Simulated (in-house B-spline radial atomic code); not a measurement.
# Pb²⁰⁺: binding energies from hole states

How tightly is each shell of Pb²⁰⁺ bound, and how much do the other electrons relax when one leaves?

Method: Dirac-Hartree-Fock, average of configuration, Fermi nucleus, basis-set limit. Code: in-house B-spline radial atomic code version 1.

### Step 1. What is computed

- element: lead (Z = 82)
- charge: +20
- electrons: 62
- configuration: [Kr] 4d10 4f14 5s2
- Hamiltonian: Dirac-Coulomb
- nucleus: Fermi, rms radius 5.501 fm

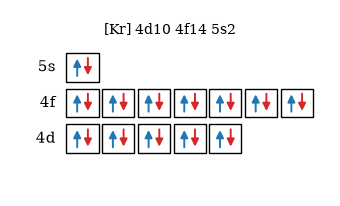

Outer shells as boxes.

Settings of the run:

```ini
Z = 82
electrons = 62.0
configuration = [Kr] 4d10 4f14 5s2
hamiltonian = dirac
method = hf
spin_polarised = False
nucleus = fermi
rms_radius = 5.5012
mass_number = 208
atomic_mass = 207.976652005
speed_of_light = 137.035999084
```

The reference is known from an earlier run: -20764.170035 hartree in all. Up to eight levels, counted from the top:

```
orbital  occupation  energy (eV)  <r> (bohr)
  4s1/2           2     -1379.45      0.3825
  4p1/2           2     -1248.73      0.3842
  4p3/2           4     -1124.54      0.4158
  4d3/2           4      -913.01      0.4182
  4d5/2           6      -889.39      0.4285
  4f5/2           6      -613.67      0.4299
  4f7/2           8      -608.28      0.4352
  5s1/2           2      -565.93      0.7824
```

### Step 2. The 4d3/2 hole

In configurations, a minus sign after the shell means j = l − 1/2 and a plus sign j = l + 1/2; the count of electrons follows.

Settings: those of step 1 with these lines changed.

```diff
@@ -1,4 +1,4 @@
 Z = 82
-electrons = 62.0
-configuration = [Kr] 4d10 4f14 5s2
+electrons = 61.0
+configuration = 1s2 2s2 2p6 3s2 3p6 3d10 4s2 4p6 4d-3 4d+6 4f14 5s2
 hamiltonian = dirac
```

The program writes no log. Results of the run, from its result record (rounded, main fields):

```text
{
  "status": "converged",
  "iterations": 10,
  "energy [hartree]": {"total": -20730.7915076, "kinetic": 24119.4685333, "nuclear": -51267.6311766, "coulomb": 6777.91405583, "exact_exchange": -360.542920139},
  "breit [hartree]": {"gaunt": 27.5169, "retardation": -2.90953, "frequency_dependence": -0.5604341},
  "qed [hartree]": {"self_energy": 20.97783, "uehling": -4.454246, "wichmann_kroll": 0.2050061},
  "recoil [hartree]": 0.03281713,
  "total_with_corrections [hartree]": -20689.983164,
  "orbitals [hartree, bohr; first row names the columns]": [
    ["name", "occ", "eps", "<r>"],
    ["1s1/2", 2.0, -3275.9778, 0.016054],
    ["2s1/2", 2.0, -607.64405, 0.066859],
    ["2p1/2", 2.0, -583.28018, 0.054929],
    ["2p3/2", 4.0, -502.67779, 0.063803],
    ["3s1/2", 2.0, -162.91803, 0.17347],
    ["3p1/2", 2.0, -151.98245, 0.16419],
    ["3p3/2", 4.0, -133.73031, 0.18025],
    ["3d3/2", 4.0, -116.00909, 0.157],
    ["3d5/2", 6.0, -112.21083, 0.16168],
    ["4s1/2", 2.0, -52.450026, 0.38119],
    ["4p1/2", 2.0, -47.51093, 0.38276],
    ["4p3/2", 4.0, -43.063514, 0.41383],
    ["4d3/2", 3.0, -35.292831, 0.41511],
    ["4d5/2", 6.0, -34.434164, 0.42526],
    ["4f5/2", 6.0, -24.201708, 0.42371],
    ["4f7/2", 8.0, -24.109533, 0.42844],
    ["5s1/2", 2.0, -22.067839, 0.77133]
  ],
  "sum_r [bohr^k]": {"-1": 625.2743, "1": 18.01784, "2": 8.198652},
  "energy_minus_base [hartree]": 33.3785275,
  "energy_minus_base_with_corrections [hartree]": 33.3461332
}
```

It took 1.4 s on 1 thread, shared host.

energy_minus_base is the energy less that of the reference run.

### Step 3. The 4d5/2 hole

Settings: those of step 2 with these lines changed.

```diff
@@ -2,3 +2,3 @@
 electrons = 61.0
-configuration = 1s2 2s2 2p6 3s2 3p6 3d10 4s2 4p6 4d-3 4d+6 4f14 5s2
+configuration = 1s2 2s2 2p6 3s2 3p6 3d10 4s2 4p6 4d-4 4d+5 4f14 5s2
 hamiltonian = dirac
```

Results of the run:

```text
{
  "status": "converged",
  "iterations": 10,
  "energy [hartree]": {"total": -20731.6478043, "kinetic": 24122.0752699, "nuclear": -51272.5855732, "coulomb": 6779.4857493, "exact_exchange": -360.623250385},
  "breit [hartree]": {"gaunt": 27.53205, "retardation": -2.909643, "frequency_dependence": -0.5598094},
  "qed [hartree]": {"self_energy": 20.97552, "uehling": -4.454204, "wichmann_kroll": 0.2050042},
  "recoil [hartree]": 0.03281549,
  "total_with_corrections [hartree]": -20690.8260778,
  "orbitals [hartree, bohr; first row names the columns]": [
    ["name", "occ", "eps", "<r>"],
    ["1s1/2", 2.0, -3275.9163, 0.016054],
    ["2s1/2", 2.0, -607.59574, 0.06686],
    ["2p1/2", 2.0, -583.27223, 0.054933],
    ["2p3/2", 4.0, -502.60227, 0.063802],
    ["3s1/2", 2.0, -162.88718, 0.17347],
    ["3p1/2", 2.0, -151.96542, 0.16421],
    ["3p3/2", 4.0, -133.69206, 0.18024],
    ["3d3/2", 4.0, -116.03773, 0.1568],
    ["3d5/2", 6.0, -112.14026, 0.16188],
    ["4s1/2", 2.0, -52.434448, 0.38124],
    ["4p1/2", 2.0, -47.6731, 0.38276],
    ["4p3/2", 4.0, -42.964921, 0.41399],
    ["4d3/2", 4.0, -35.301606, 0.41533],
    ["4d5/2", 5.0, -34.40658, 0.42524],
    ["4f5/2", 6.0, -24.293673, 0.42365],
    ["4f7/2", 8.0, -24.017194, 0.42882],
    ["5s1/2", 2.0, -22.064062, 0.77146]
  ],
  "sum_r [bohr^k]": {"-1": 625.3347, "1": 18.0126, "2": 8.194148},
  "energy_minus_base [hartree]": 32.5222308,
  "energy_minus_base_with_corrections [hartree]": 32.5032195
}
```

It took 1.4 s on 1 thread, shared host.

### Step 4. The 4f5/2 hole

Settings: those of step 3 with these lines changed.

```diff
@@ -2,3 +2,3 @@
 electrons = 61.0
-configuration = 1s2 2s2 2p6 3s2 3p6 3d10 4s2 4p6 4d-4 4d+5 4f14 5s2
+configuration = 1s2 2s2 2p6 3s2 3p6 3d10 4s2 4p6 4d10 4f-5 4f+8 5s2
 hamiltonian = dirac
```

Results of the run:

```text
{
  "status": "converged",
  "iterations": 10,
  "energy [hartree]": {"total": -20741.7903796, "kinetic": 24132.1821616, "nuclear": -51294.7272806, "coulomb": 6782.26071103, "exact_exchange": -361.505971668},
  "breit [hartree]": {"gaunt": 27.55423, "retardation": -2.914701, "frequency_dependence": -0.5601637},
  "qed [hartree]": {"self_energy": 20.97668, "uehling": -4.454009, "wichmann_kroll": 0.2049953},
  "recoil [hartree]": 0.0328156,
  "total_with_corrections [hartree]": -20700.9505357,
  "orbitals [hartree, bohr; first row names the columns]": [
    ["name", "occ", "eps", "<r>"],
    ["1s1/2", 2.0, -3275.6408, 0.016054],
    ["2s1/2", 2.0, -607.39288, 0.066867],
    ["2p1/2", 2.0, -583.03085, 0.054939],
    ["2p3/2", 4.0, -502.40795, 0.063813],
    ["3s1/2", 2.0, -162.87581, 0.17351],
    ["3p1/2", 2.0, -151.91609, 0.16423],
    ["3p3/2", 4.0, -133.69416, 0.18031],
    ["3d3/2", 4.0, -115.94446, 0.15681],
    ["3d5/2", 6.0, -112.14948, 0.16177],
    ["4s1/2", 2.0, -52.481533, 0.38118],
    ["4p1/2", 2.0, -47.631915, 0.38273],
    ["4p3/2", 4.0, -43.073492, 0.4138],
    ["4d3/2", 4.0, -35.196857, 0.41547],
    ["4d5/2", 6.0, -34.421664, 0.42528],
    ["4f5/2", 5.0, -24.278138, 0.42344],
    ["4f7/2", 8.0, -24.110466, 0.42822],
    ["5s1/2", 2.0, -22.063469, 0.77144]
  ],
  "sum_r [bohr^k]": {"-1": 625.6047, "1": 18.008, "2": 8.184777},
  "energy_minus_base [hartree]": 22.3796556,
  "energy_minus_base_with_corrections [hartree]": 22.3787616
}
```

Wall time 1.4 s (1 thread, shared host).

### Step 5. The 4f7/2 hole

Settings: those of step 4 with these lines changed.

```diff
@@ -2,3 +2,3 @@
 electrons = 61.0
-configuration = 1s2 2s2 2p6 3s2 3p6 3d10 4s2 4p6 4d10 4f-5 4f+8 5s2
+configuration = 1s2 2s2 2p6 3s2 3p6 3d10 4s2 4p6 4d10 4f-6 4f+7 5s2
 hamiltonian = dirac
```

Results of the run:

```text
{
  "status": "converged",
  "iterations": 10,
  "energy [hartree]": {"total": -20741.9821714, "kinetic": 24132.7273299, "nuclear": -51296.1579776, "coulomb": 6782.97607178, "exact_exchange": -361.527595455},
  "breit [hartree]": {"gaunt": 27.5608, "retardation": -2.914678, "frequency_dependence": -0.560086},
  "qed [hartree]": {"self_energy": 20.97589, "uehling": -4.453995, "wichmann_kroll": 0.2049947},
  "recoil [hartree]": 0.03281476,
  "total_with_corrections [hartree]": -20701.1364351,
  "orbitals [hartree, bohr; first row names the columns]": [
    ["name", "occ", "eps", "<r>"],
    ["1s1/2", 2.0, -3275.6228, 0.016054],
    ["2s1/2", 2.0, -607.37363, 0.066867],
    ["2p1/2", 2.0, -583.01276, 0.054939],
    ["2p3/2", 4.0, -502.38795, 0.063813],
    ["3s1/2", 2.0, -162.85903, 0.17352],
    ["3p1/2", 2.0, -151.93132, 0.16427],
    ["3p3/2", 4.0, -133.65854, 0.1803],
    ["3d3/2", 4.0, -115.98557, 0.1569],
    ["3d5/2", 6.0, -112.09137, 0.16172],
    ["4s1/2", 2.0, -52.474223, 0.38121],
    ["4p1/2", 2.0, -47.684708, 0.38273],
    ["4p3/2", 4.0, -43.039557, 0.41387],
    ["4d3/2", 4.0, -35.302399, 0.41529],
    ["4d5/2", 6.0, -34.342718, 0.4255],
    ["4f5/2", 6.0, -24.308001, 0.42331],
    ["4f7/2", 7.0, -24.077791, 0.4285],
    ["5s1/2", 2.0, -22.061754, 0.77149]
  ],
  "sum_r [bohr^k]": {"-1": 625.6221, "1": 18.00548, "2": 8.18253},
  "energy_minus_base [hartree]": 22.1878637,
  "energy_minus_base_with_corrections [hartree]": 22.1928622
}
```

It took 1.5 s on 1 thread, shared host.

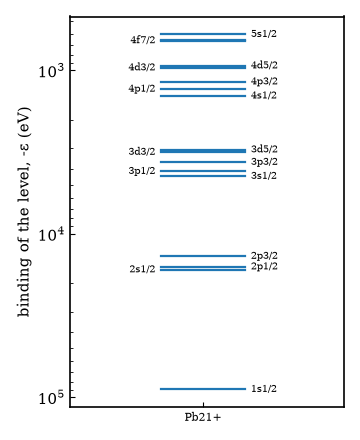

Orbital energies of this run on a logarithmic scale.

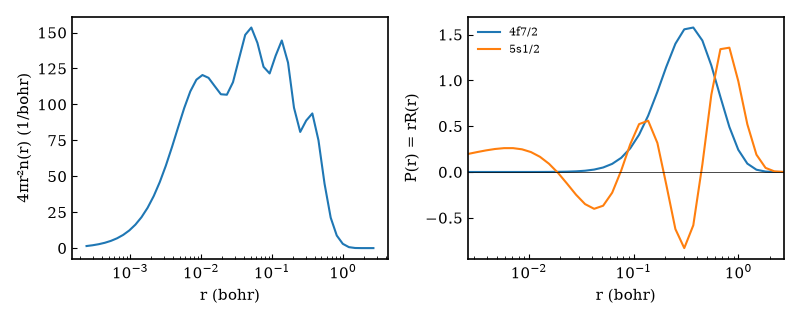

Radial density (left) and the radial functions of 4f7/2, 5s1/2 (right).

On the record's full grid the radial density has clear maxima near r = 0.011, 0.051, 0.14, 0.37 bohr.

X-ray form factor of the spherical density:

```
sinθ/λ (1/Å)  f (electrons)
           0         61.000
         0.1         60.402
         0.2         58.670
         0.3         55.976
         0.4         52.564
         0.6         44.673
         0.8         36.873
           1         30.241
         1.4         21.336
         1.8         16.768
         2.5         12.706
           4          6.939
           6          4.442
```

### Step 6. The 5s hole

Settings: those of step 5 with these lines changed.

```diff
@@ -2,3 +2,3 @@
 electrons = 61.0
-configuration = 1s2 2s2 2p6 3s2 3p6 3d10 4s2 4p6 4d10 4f-6 4f+7 5s2
+configuration = 1s2 2s2 2p6 3s2 3p6 3d10 4s2 4p6 4d10 4f14 5s1
 hamiltonian = dirac
```

Results of the run:

```text
{
  "status": "converged",
  "iterations": 10,
  "energy [hartree]": {"total": -20743.3901829, "kinetic": 24128.7258867, "nuclear": -51324.9188476, "coulomb": 6816.15892051, "exact_exchange": -363.356142499},
  "breit [hartree]": {"gaunt": 27.53828, "retardation": -2.912253, "frequency_dependence": -0.5602575},
  "qed [hartree]": {"self_energy": 20.95347, "uehling": -4.449414, "wichmann_kroll": 0.2047919},
  "recoil [hartree]": 0.03277136,
  "total_with_corrections [hartree]": -20702.5827918,
  "orbitals [hartree, bohr; first row names the columns]": [
    ["name", "occ", "eps", "<r>"],
    ["1s1/2", 2.0, -3275.1634, 0.016054],
    ["2s1/2", 2.0, -606.80488, 0.066865],
    ["2p1/2", 2.0, -582.47356, 0.054934],
    ["2p3/2", 4.0, -501.83417, 0.063808],
    ["3s1/2", 2.0, -162.19765, 0.17354],
    ["3p1/2", 2.0, -151.27661, 0.16426],
    ["3p3/2", 4.0, -133.02458, 0.18032],
    ["3d3/2", 4.0, -115.33295, 0.15688],
    ["3d5/2", 6.0, -111.47907, 0.16176],
    ["4s1/2", 2.0, -51.936373, 0.38271],
    ["4p1/2", 2.0, -47.157037, 0.38386],
    ["4p3/2", 4.0, -42.583542, 0.41516],
    ["4d3/2", 4.0, -34.814721, 0.41733],
    ["4d5/2", 6.0, -33.943176, 0.4275],
    ["4f5/2", 6.0, -23.811205, 0.42787],
    ["4f7/2", 8.0, -23.611582, 0.43303],
    ["5s1/2", 1.0, -21.915132, 0.77558]
  ],
  "sum_r [bohr^k]": {"-1": 625.9728, "1": 17.76112, "2": 7.841247},
  "energy_minus_base [hartree]": 20.7798522,
  "energy_minus_base_with_corrections [hartree]": 20.7465054
}
```

It took 1.4 s on 1 thread, shared host.

### Step 7. Binding energies

| hole | ΔSCF (eV) | with Breit, QED, recoil (eV) | −ε of the parent (eV) | −ε less ΔSCF (eV) |
| --- | --- | --- | --- | --- |
| 4d3/2 | 908.28 | 907.39 | 913.01 | 4.73 |
| 4d5/2 | 884.97 | 884.46 | 889.39 | 4.41 |
| 4f5/2 | 608.98 | 608.96 | 613.67 | 4.69 |
| 4f7/2 | 603.76 | 603.90 | 608.28 | 4.52 |
| 5s | 565.45 | 564.54 | 565.93 | 0.48 |

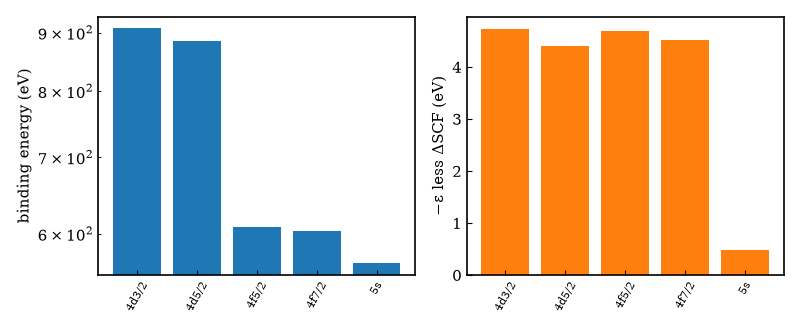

Binding energies (left) and their distance from the parent's orbital energies (right).

What this shows: Relaxation of the remaining electrons brings each binding energy under −ε, by 4.7 eV for 4d3/2 and 0.48 eV for 5s. The spin-orbit splitting of the 4f hole is 5.06 eV with those corrections. Values are for the free ion, measured from the vacuum level.
